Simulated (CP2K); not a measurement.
**r2SCAN/cc-pVTZ run of CH3N (methanimine)**

Aim: the energy change on altering one bond length of CH3N (methanimine) at r2SCAN/cc-pVTZ, from 2 runs. 

Program for the calculation: CP2K 2026.2.

1 further run of the same task is left out (it didn't finish).

**The experiment to reproduce.**

NIST CCCBDB quotes, for the gas: dipole moment 2 D.

The runs below are set against these values where they give the same quantity.

### Step 1. Starting point

The species is CH3N (5 atoms), meant as a singlet with charge 0. SMILES: `C=N`. The shape is that of a PBE0-D4/def2-TZVP optimisation.

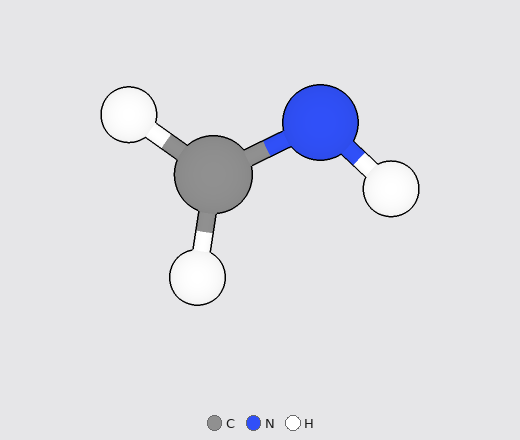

The structure, seen from a chosen angle (carbon grey, nitrogen blue, hydrogen white).

### Step 2. A single-point energy at r2SCAN/cc-pVTZ

Input file calc.inp:

```
&global
   project calc
   run_type ENERGY
   print_level MEDIUM
&end global

&force_eval
   method QUICKSTEP
   &dft
      basis_set_file_name ./cc_pvtz.basis
      potential_file_name POTENTIAL
      charge 0
      multiplicity 1
      &qs
         method GAPW
         eps_default 1.0E-10
      &end qs
      &mgrid
         cutoff 280
         rel_cutoff 50
         ngrids 4
      &end mgrid
      &poisson
         periodic NONE
         poisson_solver MULTIPOLE
      &end poisson
      &scf
         scf_guess ATOMIC
         eps_scf 1.0E-06
         max_scf 50
         &ot ON
            minimizer CG
            preconditioner FULL_ALL
         &end ot
         &outer_scf
            eps_scf 1.0E-06
            max_scf 8
         &end outer_scf
      &end scf
      &xc
         &xc_functional
            &mgga_x_r2scan
            &end mgga_x_r2scan
            &mgga_c_r2scan
            &end mgga_c_r2scan
         &end xc_functional
      &end xc
      &print
         &moments
            periodic F
            reference COM
            max_moment 1
         &end moments
         &mo_cubes
            nlumo 3
            nhomo -1
            write_cube F
         &end mo_cubes
         &lowdin ON
         &end lowdin
         &hirshfeld OFF
         &end hirshfeld
         &mo_molden ON
            ndigits 8
            nlumo 3
         &end mo_molden
      &end print
   &end dft
   &subsys
      &cell
         abc [angstrom] 8.7 9.8 7.6
         periodic NONE
      &end cell
      &coord
         C      4.546300     4.447050     3.779600
         N      5.206700     5.487850     3.515700
         H      3.493300     4.432950     4.084300
         H      5.041000     3.476650     3.705400
         H      4.630200     6.323350     3.623000
      &end coord
      &kind C
         basis_set cc-pVTZ
         potential ALL
         lebedev_grid 194
         radial_grid 100
      &end kind
      &kind N
         basis_set cc-pVTZ
         potential ALL
         lebedev_grid 194
         radial_grid 100
      &end kind
      &kind H
         basis_set cc-pVTZ
         potential ALL
         lebedev_grid 194
         radial_grid 100
      &end kind
   &end subsys
&end force_eval
```

Command:

```console
$ OMP_NUM_THREADS=1 cp2k.psmp -i calc.inp -o calc.out
```

Output, cut to the lines that bear on the results:

```text
CP2K| version string:                                       CP2K version 2026.2
[...]
 GLOBAL| Method name                                                        CP2K
[...]
 GLOBAL| Run type                                                         ENERGY
[...]
 DFT| Spin restricted Kohn-Sham (RKS) calculation                            RKS
 DFT| Multiplicity                                                             1
[...]
 DFT| Charge                                                                   0
[...]
 FUNCTIONAL| MGGA_X_R2SCAN:
[...]
 FUNCTIONAL| MGGA_C_R2SCAN:
[...]
 QS| Method:                                                                GAPW
[...]
 QS| Density cutoff [a.u.]:                                                140.0
[...]
 QS| Relative density cutoff [a.u.]:                                        25.0
[...]
                             - Atoms:                                          5
[...]
                             - Spherical basis functions:                    102
[...]
 Number of electrons:                                                         16
[...]
     1 OT CG       0.15E+00    1.1     0.28840259       -87.1441067477 -8.71E+01
[...]
    35 OT CG       0.22E+00    1.2     0.00000078       -94.6051239477 -2.39E-10
  *** SCF run converged in    35 steps ***
[...]
  Overlap energy of the core charge distribution:               0.00000431092490
  Self energy of the core charge distribution:                -81.14374523884399
  Core Hamiltonian energy:                                    -13.18842741828063
  Hartree energy:                                              29.68558969877574
  Exchange-correlation energy:                                 -5.45073787275952
[...]
 WARNING : did not converge in ot_eigensolver
 number of iterations          299  exceeded maximum
 current gradient / target gradient   3.7301300063785473E-004  /    1.0000000000000001E-005
[...]
                     Mulliken Population Analysis
 #  Atom  Element  Kind  Atomic population                           Net charge
       1     C        1          6.031595                             -0.031595
       2     N        2          7.255210                             -0.255210
       3     H        3          0.948806                              0.051194
       4     H        3          0.911951                              0.088049
       5     H        3          0.852438                              0.147562
 # Total charge                             16.000000                  0.000000
[...]
  Dipole moment [Debye]
    X= -0.1798183E+01 Y= -0.3778581E+00 Z=  0.5491583E+00  Total=      1.9177626
[...]
 WARNING : did not converge in ot_eigensolver
 number of iterations          299  exceeded maximum
 current gradient / target gradient   3.7301300054861232E-004  /    1.0000000000000001E-005
[...]
 HOMO - LUMO gap [eV] :    5.200619
 ENERGY| Total FORCE_EVAL ( QS ) energy [hartree]            -94.605123947723811
[...]
```

Wall time 67 s (1 thread of Arm Neoverse V1, shared host); peak memory 0.46 GiB.

### Step 3. The distorted shape at the same level

Input file run.inp:

```
&GLOBAL
  PROJECT run
  RUN_TYPE ENERGY
  PRINT_LEVEL MEDIUM
&END

&FORCE_EVAL
  METHOD QS
  &DFT
    BASIS_SET_FILE_NAME ./cc_pvtz.basis
    POTENTIAL_FILE_NAME POTENTIAL
    &QS
      METHOD GAPW
      EPS_DEFAULT 1.0E-10
    &END
    &MGRID
      CUTOFF 280
      REL_CUTOFF 50
      NGRIDS 4
    &END
    # cluster boundary conditions
    &POISSON
      PERIODIC NONE
      POISSON_SOLVER MULTIPOLE
    &END
    # SCF settings
    &SCF
      SCF_GUESS ATOMIC
      EPS_SCF 1.0E-07
      MAX_SCF 40
      &OT
        MINIMIZER CG
        PRECONDITIONER FULL_SINGLE_INVERSE
      &END
      &OUTER_SCF
        EPS_SCF 1.0E-07
        MAX_SCF 10
      &END
    &END
    &XC
      &XC_FUNCTIONAL
        &MGGA_X_R2SCAN
        &END
        &MGGA_C_R2SCAN
        &END
      &END
    &END
    # extra output
    &PRINT
      &MOMENTS
        PERIODIC F
        REFERENCE COM
        MAX_MOMENT 1
      &END
      &MO_CUBES
        NLUMO 3
        NHOMO -1
        WRITE_CUBE F
      &END
      &LOWDIN ON
      &END
      &HIRSHFELD OFF
      &END
      &MO_MOLDEN ON
        NDIGITS 8
        NLUMO 3
      &END
    &END
  &END
  &SUBSYS
    &CELL
      ABC 8.9 10.2 7.6
      PERIODIC NONE
    &END
    &COORD
      C     -0.235299    -0.698706     0.117161
      N      0.623200     0.654300    -0.225900
      H     -1.288299    -0.712806     0.421861
      H      0.259401    -1.669106     0.042961
      H      0.046700     1.489800    -0.118600
    &END
    &TOPOLOGY
      &CENTER_COORDINATES
      &END
    &END
    &KIND C
      BASIS_SET cc-pVTZ
      POTENTIAL ALL
      LEBEDEV_GRID 194
      RADIAL_GRID 100
    &END
    &KIND N
      BASIS_SET cc-pVTZ
      POTENTIAL ALL
      LEBEDEV_GRID 194
      RADIAL_GRID 100
    &END
    &KIND H
      BASIS_SET cc-pVTZ
      POTENTIAL ALL
      LEBEDEV_GRID 194
      RADIAL_GRID 100
    &END
  &END
&END
```

Command:

```console
$ OMP_NUM_THREADS=1 cp2k.psmp -i run.inp -o run.out
```

Output, cut to the lines that bear on the results:

```text
CP2K| version string:                                       CP2K version 2026.2
[...]
 GLOBAL| Method name                                                        CP2K
[...]
 GLOBAL| Run type                                                         ENERGY
[...]
 DFT| Spin restricted Kohn-Sham (RKS) calculation                            RKS
 DFT| Multiplicity                                                             1
[...]
 DFT| Charge                                                                   0
[...]
 FUNCTIONAL| MGGA_X_R2SCAN:
[...]
 FUNCTIONAL| MGGA_C_R2SCAN:
[...]
 QS| Method:                                                                GAPW
[...]
 QS| Density cutoff [a.u.]:                                                140.0
[...]
 QS| Relative density cutoff [a.u.]:                                        25.0
[...]
                             - Atoms:                                          5
[...]
                             - Spherical basis functions:                    102
[...]
 Number of electrons:                                                         16
[...]
     1 OT CG       0.80E-01    1.1     0.58864382       -83.9616027922 -8.40E+01
[...]
     3 OT CG       0.54E-02    1.2     0.00000005       -94.5127345603 -3.41E-13
  *** SCF run converged in     3 steps ***
[...]
  Overlap energy of the core charge distribution:               0.00000173372766
  Self energy of the core charge distribution:                -81.14374523884399
  Core Hamiltonian energy:                                    -13.79449820867373
  Hartree energy:                                              30.35730146070759
  Exchange-correlation energy:                                 -5.27434498312904
[...]
                     Mulliken Population Analysis
 #  Atom  Element  Kind  Atomic population                           Net charge
       1     C        1          6.099147                             -0.099147
       2     N        2          7.307711                             -0.307711
       3     H        3          0.883641                              0.116359
       4     H        3          0.869842                              0.130158
       5     H        3          0.839659                              0.160341
 # Total charge                             16.000000                 -0.000000
[...]
 HOMO - LUMO gap [eV] :    3.616331
 ENERGY| Total FORCE_EVAL ( QS ) energy [hartree]            -94.512734560341343
[...]
```

It took 3.8 min on 1 thread of Arm Neoverse V1, shared host; peak memory 0.47 GiB.

### Step 4. What came out

Level: r2SCAN/cc-pVTZ.

```
                                                         quantity         value
                                        first shape: total energy  -94.60512 Eh
                                       first shape: dipole moment        1.92 D
                                         first shape: HOMO energy      -6.48 eV
                                         first shape: LUMO energy      -1.27 eV
                                       first shape: HOMO–LUMO gap       5.20 eV
                                    distorted shape: total energy  -94.51273 Eh
                                   distorted shape: dipole moment        2.24 D
                                     distorted shape: HOMO energy      -6.95 eV
                                     distorted shape: LUMO energy      -3.33 eV
                                   distorted shape: HOMO–LUMO gap       3.62 eV
energy change with the C1–N2 bond stretched from 1.261 to 1.639 Å      2.514 eV
```

**Reading.** With the C1–N2 bond stretched from 1.261 to 1.639 Å the energy rises by 2.51 eV (58 kcal/mol). The first shape isn't relaxed at this level, so the change isn't measured from a minimum. The measured dipole moment is 2.00 D (NIST CCCBDB); the computed value is 0.08 D (4 %) too low.
